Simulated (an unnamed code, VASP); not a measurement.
## Cross-check of AlN between VASP and the unnamed code

Aim: how closely do two programs agree when they are given the same cell, functional and k mesh?

Program: the unnamed code. Level of theory: plane waves, with VASP 6.6.1 beside it; single point at PBEsol. Results are calculated unless marked as measured.

**1. Starting point**

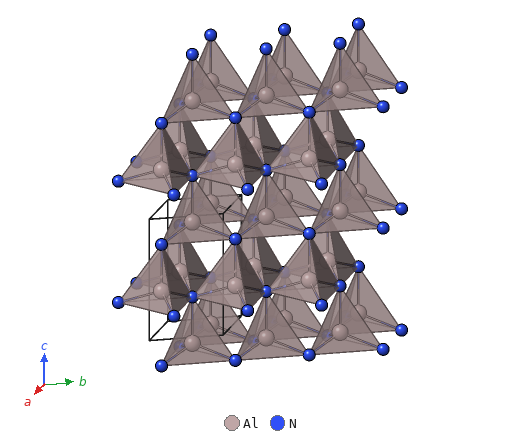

Start, viewed slightly off an axis; aluminium light grey, nitrogen blue. 2×3×2 cells are drawn. Some periodic images of atoms are drawn too.

**2. VASP: single point, PBEsol**

A single point gives forces, pressure and levels at one fixed geometry, so differences don't come from the geometry; what else differs is listed under the comparison.

Lines of VASP's logs that name or quote its potential files are left out.

File INCAR:

```
SYSTEM = AlN
PREC = Accurate
ENCUT = 520
EDIFF = 1E-05
NELM = 100
ISMEAR = 0
SIGMA = 0.05
LREAL = .FALSE.
ALGO = Normal
GGA = PS
NBANDS = 14
LORBIT = 11
LWAVE = .FALSE.
LCHARG = .FALSE.
KPAR = 4
```

File POSCAR:

```
AlN
1.0
    3.0810000000      0.0000000000      0.0000000000
   -1.5405000000      2.6682242691      0.0000000000
    0.0000000000      0.0000000000      5.0310000000
Al N
2 2
Direct
    0.6666666667      0.3333333333      0.5000000000
    0.3333333333      0.6666666667      0.0000000000
    0.6666666667      0.3333333333      0.8820000000
    0.3333333333      0.6666666667      0.3820000000
```

File KPOINTS:

```
Automatic mesh
0
Gamma
9 9 4
0 0 0
```

Potentials, in the order of the species: Al and N (PBE family, release 64).

The run is started by

```bash
> mpirun -np 4 vasp_std
```

Numbers of over 12 decimals in the logs are rounded to 6 here.

What it wrote:

```text
[banner, memory and clock lines left out]
running    4 mpi-ranks, on    1 nodes
 distrk:  each k-point on    1 cores,    4 groups
 distr:  one band on    1 cores,    1 groups

 POSCAR found type information on POSCAR AlN
 POSCAR found :  2 types and       4 ions
|                                                                             |
|               ----> ADVICE to this user running VASP <----                  |
|                                                                             |
|     You enforced a specific xc type in the INCAR file but a different       |
|     [... a line on the potential file left out ...]
|     I HOPE YOU KNOW WHAT YOU ARE DOING!                                     |
|                                                                             |

 LDA part: xc-table for (Slater+PW92), standard interpolation
 POSCAR, INCAR and KPOINTS ok, starting setup
 FFT: planning ... GRIDC
 FFT: planning ... GRID_SOFT
 FFT: planning ... GRID
 WAVECAR not read
 entering main loop
       N       E                     dE             d eps       ncg     rms          rms(c)
DAV:   1     0.452910308824E+02    0.45291E+02   -0.74882E+03  1008   0.103E+03
DAV:   2    -0.319769145097E+02   -0.77268E+02   -0.70598E+02  1430   0.202E+02
DAV:   3    -0.357692763053E+02   -0.37924E+01   -0.37773E+01  1374   0.475E+01
DAV:   4    -0.357951558708E+02   -0.25880E-01   -0.25877E-01  1092   0.455E+00
DAV:   5    -0.357954808745E+02   -0.32500E-03   -0.32498E-03  1368   0.515E-01    0.118E+01
DAV:   6    -0.313445030550E+02    0.44510E+01   -0.11892E+01  1248   0.257E+01    0.429E+00
DAV:   7    -0.313306866177E+02    0.13816E-01   -0.71071E-01  1110   0.596E+00    0.290E+00
DAV:   8    -0.312990140963E+02    0.31673E-01   -0.81865E-02  1140   0.260E+00    0.513E-01
DAV:   9    -0.312935309633E+02    0.54831E-02   -0.18070E-02  1320   0.990E-01    0.246E-01
DAV:  10    -0.312938755377E+02   -0.34457E-03   -0.13741E-03  1140   0.266E-01    0.149E-01
DAV:  11    -0.312938059504E+02    0.69587E-04   -0.13549E-04  1326   0.905E-02    0.307E-02
DAV:  12    -0.312938051994E+02    0.75102E-06   -0.45355E-06   710   0.200E-02
   1 F= -.31293805E+02 E0= -.31293805E+02  d E =-.447676E-14
```

From OUTCAR (step 2):

```text
ion  position               nearest neighbor table
   1  0.667  0.333  0.500-   4 1.88   4 1.88   4 1.88   3 1.92   2 3.08   2 3.08   2 3.08   2 3.08
                             2 3.08   2 3.08
   2  0.333  0.667  0.000-   3 1.88   3 1.88   3 1.88   4 1.92   1 3.08   1 3.08   1 3.08   1 3.08
                             1 3.08   1 3.08
   3  0.667  0.333  0.882-   2 1.88   2 1.88   2 1.88   1 1.92
   4  0.333  0.667  0.382-   1 1.88   1 1.88   1 1.88   2 1.92

  LATTYP: Found a hexagonal cell.
 ALAT       =     3.0810000000
 C/A-ratio  =     1.6329113924

 Subroutine GETGRP returns: Found 12 space group operations
 (whereof  6 operations were pure point group operations)

The static configuration has the point symmetry C_3v.
 The point group associated with its full space group is C_6v.

 Found     36 irreducible k-points:

   k-points           NKPTS =     36   k-points in BZ     NKDIM =     36   number of bands    NBANDS=     14

   dimension x,y,z NGX =    24 NGY =   24 NGZ =   40
   dimension x,y,z NGXF=    48 NGYF=   48 NGZF=   80

   ENCUT  =  520.0 eV  38.22 Ry    6.18 a.u.   5.73  5.73  9.35*2*pi/ulx,y,z

   NELECT =      16.0000    total number of electrons

 k-points in reciprocal lattice and weights: Automatic mesh
   0.00000000  0.00000000  0.00000000       0.003
   0.11111111  0.00000000  0.00000000       0.019
   0.22222222 -0.00000000  0.00000000       0.019
   0.33333333 -0.00000000  0.00000000       0.019
   0.44444444 -0.00000000  0.00000000       0.019
   0.11111111  0.11111111  0.00000000       0.019
   0.22222222  0.11111111  0.00000000       0.037
   0.33333333  0.11111111  0.00000000       0.037
   0.44444444  0.11111111  0.00000000       0.019
[...]
0.33333333  0.22222222  0.50000000       0.037
   0.33333333  0.33333333  0.50000000       0.006

 average (electrostatic) potential at core
       1 -71.2275       2 -71.2275       3 -59.8915       4 -59.8915

 E-fermi :   6.3355

 k-point     1 :       0.0000    0.0000    0.0000
  band No.  band energies     occupation
    ...
      4       5.3590      2.00000
      5       5.3590      2.00000
      6       5.9606      2.00000
      7       5.9606      2.00000
      8       6.0921      2.00000
      9      10.3514      0.00000
     10      13.0059      0.00000
     11      16.6482      0.00000
     12      17.4557      0.00000
     13      17.4557      0.00000
    ...

 k-point     2 :       0.1111    0.0000    0.0000
  band No.  band energies     occupation
    ...
      4       4.6321      2.00000
      5       5.1581      2.00000
      6       5.2679      2.00000
      7       5.9278      2.00000
      8       6.0291      2.00000
      9      11.0277      0.00000
     10      13.6205      0.00000
     11      15.9961      0.00000
     12      16.4616      0.00000
     13      17.9152      0.00000
    ...

 k-point     3 :       0.2222   -0.0000    0.0000
  band No.  band energies     occupation
    ...
      4       3.0814      2.00000
      5       3.9750      2.00000
      6       4.7460      2.00000
      7       5.7848      2.00000
      8       5.7899      2.00000
      9      12.1163      0.00000
     10      14.0230      0.00000
     11      14.4201      0.00000
     12      16.1179      0.00000
     13      17.9062      0.00000
    ...

  Total        1.4056354      1.4056354     -0.7550031      0.0000000     -0.0000000      0.0000000
  in kB       54.4521372     54.4521372    -29.2476510      0.0000000     -0.0000000      0.0000000
  external PRESSURE =      26.5522078 kB  Pullay stress =       0.0000000 kB

  energy-cutoff  :      520.00
  volume of cell :       41.36
      direct lattice vectors                 reciprocal lattice vectors
     3.081000000  0.000000000  0.000000000     0.324569945  0.187390545  0.000000000
    -1.540500000  2.668224269  0.000000000     0.000000000  0.374781090  0.000000000
     0.000000000  0.000000000  5.031000000     0.000000000  0.000000000  0.198767641

 POSITION                                       TOTAL-FORCE (eV/Angst)
 -----------------------------------------------------------------------------------
      1.54050      0.88941      2.51550         0.000000     -0.000000      0.231529
     -0.00000      1.77882      0.00000        -0.000000      0.000000      0.231529
      1.54050      0.88941      4.43734         0.000000      0.000000     -0.231529
     -0.00000      1.77882      1.92184         0.000000      0.000000     -0.231529
 -----------------------------------------------------------------------------------
    total drift:                               -0.000000      0.000000     -0.000294

  FREE ENERGIE OF THE ION-ELECTRON SYSTEM (eV)
  ---------------------------------------------------
  free  energy   TOTEN  =       -31.2938051994 eV

  energy  without entropy=      -31.2938051994  energy(sigma->0) =      -31.29380520

 total charge
# of ion       s       p       d       tot
------------------------------------------
    1        0.371   0.449   0.000   0.820
    2        0.371   0.449   0.000   0.820
    3        1.218   2.636   0.000   3.854
    4        1.218   2.636   0.000   3.854
--------------------------------------------------
tot          3.179   6.169   0.000   9.348

[... 3 further parts left out ...]
```

The run ends at a pressure of 2.66 GPa, with forces up to 0.23 eV/Å.

**3. The unnamed code: single point, PBEsol**

The unnamed code runs on its default PAW (the set named soft_2) files.

The same cell, functional, mesh and smearing now go to the unnamed code, which takes its cutoff from its data sets.

File input.yaml:

```yaml
crystal:
  lattice:
    - [3.081, 0.0, 0.0]
    - [-1.5405, 2.6682242691, 0.0]
    - [0.0, 0.0, 5.031]
  atoms:
    - { symbol: Al, position: [0.6666666667, 0.3333333333, 0.5] }
    - { symbol: Al, position: [0.3333333333, 0.6666666667, 0.0] }
    - { symbol: "N", position: [0.6666666667, 0.3333333333, 0.882] }
    - { symbol: "N", position: [0.3333333333, 0.6666666667, 0.382] }
hamiltonian:
  xc: pbesol
  pseudopotentials: { kind: paw }
kpoints:
  mp_grid: { grid: [9, 9, 4] }
scf:
  occupations: { method: gaussian, width: 0.05 }
  n_extra_bands: 5
output:
  forces: true
  stress: true
  eigenvalues: true
```

The run is started by

```bash
> dft run input.yaml --threads 2 --pin off --max-ram 4608MiB --backend cpu --events-out ev --progress --plain --runs-dir out
```

What it wrote:

```text
scf.n_extra_bands = 5 over 8 filled bands (N_el = 16.0): the run solves 13 bands
Engine: dft, aarch64-unknown-linux-gnu
Pseudopotentials: kind: paw
Pseudopotential: Al, paw, valence charge 3, recommended cutoff 420 eV (normal), Al.paw
Pseudopotential: N, paw, valence charge 5, recommended cutoff 420 eV (normal), N.paw
Functional definition: PBEsol
  exchange = pbesol_x
  correlation = pbesol_c
Crystal: 4 atoms, lattice volume = 41.359 Å³
Basis set: ecut = 420 eV, 785 PW (Γ), exchange–correlation on 48×48×72 points (8 copies of the dense FFT grid, shifted against one another)
Bands: 13, of which v1, the nominal top of the filled ones, is band 8 counted from 1 (7 counted from 0)
Symmetry: 12 space group operations
Space group: P63mc (ITA 186), of the structure as read, at distance tolerance 3.5e-5 Å
k-points: 36 of 324 (time reversal used)
Non-local potential: Al, projectors of the file, l = 0: 2, l = 1: 2, l = 2: 1
Non-local potential: N, projectors of the file, l = 0: 2, l = 1: 2, l = 2: 1
PAW form: soft (Blöchl's): semilocal exchange-correlation on the pseudo side does not see the compensation charge
PAW frozen core: Al, regenerated for the run's functional, and the local potential with it (the file was generated under x = pbe(κ = 0.804, μ = 0.219515), c = pbe(β = 0.066725))
PAW frozen core: N, regenerated for the run's functional, and the local potential with it (the file was generated under x = pbe(κ = 0.804, μ = 0.219515), c = pbe(β = 0.066725))
PAW one-centre angular grid: Al, 110 points (default); XC on 64 Gauss nodes
PAW one-centre angular grid: N, 110 points (default); XC on 64 Gauss nodes
Initial density: superposition of atomic densities (neutral atoms: chi_scale 0, normalization atom), corrected by the library's trained network
Initial wavefunctions: pseudopotential atomic-orbital guess
Functional: x = pbesol(κ = 0.804, μ = 0.123457), c = pbesol(β = 0.046)
SCF iter   1: F=—  HF=-1811.912393 eV  |F-HF|=—  |Δ(HF+E_count)|=         —  Δρ=1.05e-2  dr2=4.80e-2  ethr=1.77e-3  ⟨swp⟩=5.4  Hψ=2982  notcnv=0
preconditioner: auto → none  [insulator: Δε(μ)=4.161 eV  Ē_g=13.712 eV  σ=0.050 eV  W_gap=1.00  n_scr=2 (ndim 8)  ℏωp=23.1 eV  f_vac=0.000  D(μ)=0.00/eV (n_scr^D=0)  ε∞_Penn≈3.8]
SCF iter   2: F=—  HF=-1811.898917 eV  |F-HF|=—  |Δ(HF+E_count)|=   1.35e-2  Δρ=1.76e-3  dr2=1.54e-3  ethr=3.00e-4  ⟨swp⟩=2.9  Hψ=1050  notcnv=0  defer=31
SCF iter   3: F=—  HF=-1811.898545 eV  |F-HF|=—  |Δ(HF+E_count)|=   3.72e-4  Δρ=4.69e-4  dr2=4.72e-5  ethr=9.62e-6  ⟨swp⟩=2.5  Hψ=700  notcnv=0  defer=33
SCF iter   4: F=—  HF=-1811.898394 eV  |F-HF|=—  |Δ(HF+E_count)|=   1.51e-4  Δρ=1.54e-5  dr2=3.33e-8  ethr=6.25e-10  ⟨swp⟩=7.4  Hψ=3016  notcnv=0
iter 5 did not close the SCF: its close was put off for the readings that it lacked (scf_convergence_deferred on its scf_iter line)
SCF iter   5: F=-1811.898394 eV  HF=-1811.898394 eV  |F-HF|=6.69e-10  |Δ(HF+E_count)|=   1.59e-8  Δρ=2.48e-6  dr2=8.08e-10  ethr=2.08e-10  ⟨swp⟩=1.8  Hψ=560  notcnv=0
SCF iter   6: F=-1811.898394 eV  HF=-1811.898394 eV  |F-HF|=4.55e-13  |Δ(HF+E_count)|=  7.79e-10  Δρ=1.38e-7  dr2=4.47e-12  ethr=5.05e-12  ⟨swp⟩=1.1  Hψ=1338  notcnv=0
SCF 1 converged in 6 iterations: F = -1811.898394 eV  dr2 = 4.47e-12
  greatest PAW one-centre occupation: 0.786 electrons in one spin orbital (limit 2), on the N atom at site 3 (counted from 0), in its partial waves of l = 0
SCF converged after 6 iterations
Free energy (F): -1811.898394 eV
Harris-Foulkes:  -1811.898394 eV  (|F-HF|=4.55e-13)
Internal energy: -1811.898394 eV  (E = F + TS)
E sigma→0 (E₀):  -1811.898394 eV
Fermi energy:    9.215763 eV
--- Per-component energies (eV) ---
  E_band       = 30.095047
  E_kinetic    = 318.573979
  E_local      = -444.021996  (includes V_loc(G=0)·N_el)
  E_nonlocal   = 111.551994
  E_hartree    = 153.048531
  E_xc         = -201.693857
  E_vxc        = -215.322046  (∫ρ·V_xc dr)
  E_paw        = -1155.668611  (= ΣΔE_a)
  E_vpaw       = -46.784136  (= ΣTr[D̂ρ^β])
  E_aug_tail   = 0.000188  (compensation charges beyond the density's cutoff)
  E_ewald      = -593.783097
  E_core_change = 0.094476  (= ΣΔE_core)
  E_smearing   = -0.000000  (= −TS)
  E_closure    = 0.000000  (closes the sum)
  Σ components = -1811.898394   (vs F -1811.898394, Δ=0.00e0)
--- Forces (eV/Å), atoms counted from 1 ---
  atom   1  Al    -0.00000000     0.00000000     0.22824145
  atom   2  Al     0.00000000    -0.00000000     0.22824145
  atom   3  N      0.00000000    -0.00000000    -0.22824176
  atom   4  N     -0.00000000     0.00000000    -0.22824176
  max |Σ_I F_I| component: 6.15e-7 eV/Å
--- Stress (GPa, compression-positive) ---
        5.457807       0.000000       0.000000
        0.000000       5.457807       0.000000
        0.000000       0.000000      -2.803770
  P = ⅓ Tr σ = 2.7039 GPa (27.039 kbar)
--- Band table (eV; the first three rows and the last of 36) ---
  k-point 0: bands = [... 4 lower, 6.3602, 6.9615, 6.9615, 7.0951, 11.3364, 13.9996, 17.6449, 18.4525, ... 1 higher]
  k-point 1: bands = [... 4 lower, 6.4437, 6.4437, 6.8687, 6.8687, 12.3310, 14.0907, 17.3203, 18.4293, ... 1 higher]
  k-point 2: bands = [... 4 lower, 6.6518, 6.6518, 6.6518, 6.6518, 13.6964, 13.6964, 17.3716, 17.3716, ... 1 higher]
  k-point 35: bands = [... 4 lower, 3.1939, 3.1939, 6.2978, 6.2978, 14.3924, 14.3924, 14.8132, 14.8132, ... 1 higher]
```

Elapsed: 2.4 s, on 2 threads of Arm Neoverse N1, shared host; peak memory 0.28 GiB; 4.3 s of CPU time.

The run ends at a pressure of 2.70 GPa, with forces up to 0.23 eV/Å.

**4. Comparison**

Known differences besides the PAW data sets themselves: the cutoff is 420 eV in the unnamed code and 520 eV in VASP; the unnamed code makes its cores anew for this functional, VASP keeps those of its PBE data sets; VASP leaves aspherical gradient terms in its spheres out (LASPH is not set), the unnamed code keeps them. Total energies have different zeros and are not compared.

Both answers:

| quantity | unnamed code | VASP | difference |
| --- | --- | --- | --- |
| pressure (GPa) | 2.70 | 2.66 | +0.05 |
| gap on the k mesh (eV) | 4.241 | 4.259 | -0.018 |

Forces (eV/Å; atoms numbered as in POSCAR):

| atom | unnamed code x, y, z | VASP x, y, z |
| --- | --- | --- |
| Al1 | 0.000, 0.000, 0.228 | 0.000, 0.000, 0.232 |
| Al2 | 0.000, 0.000, 0.228 | 0.000, 0.000, 0.232 |
| N3 | 0.000, 0.000, -0.228 | 0.000, 0.000, -0.232 |
| N4 | 0.000, 0.000, -0.228 | 0.000, 0.000, -0.232 |

The forces differ by 1.9 meV/Å r.m.s., which is 1.4 % of the r.m.s. force of 0.13 eV/Å (both taken over all components). The unnamed code's pressure holds a Pulay correction of 0.52 GPa; VASP's holds none.

**5. Further runs**

An all-electron run, which needs no data sets, serves as referee.

| run | r.m.s. force difference (meV/Å) |
| --- | --- |
| as above | 1.9 |
| unnamed code's all-electron LAPW method | 1.8 |

The further unnamed-code run took 30 s on 2 threads of Arm Neoverse N1, shared host.

**6. Results**

| Property | Result |
| --- | --- |
| r.m.s. force difference (single point, PBEsol) | 1.9 meV/Å |

What this shows: The r.m.s. force difference is 1.9 meV/Å (single point, PBEsol), within the 12 meV/Å picked in this series as the mark of a large difference. For single point, PBEsol: no further run halves the r.m.s. force difference; only the unnamed code's side was varied. The all-electron run, which needs no data set, lies 1.8 meV/Å from VASP, against 1.9 for the unnamed code's PAW result. How closely two codes agree says nothing of how well the functional describes the real material.

[Lines on the potential files, build, host, timing and source positions are cut from VASP's logs without a mark.]

[Logs are printed without paths, hosts, clocks, repeated set-up lines and the standing remarks that a program may print on its own settings, such as how far it seeks lower states.]

[Hosts, paths, dates, database ids (printed as entryN), source tags and the programs' standing remarks are cut or masked in the printed files.]
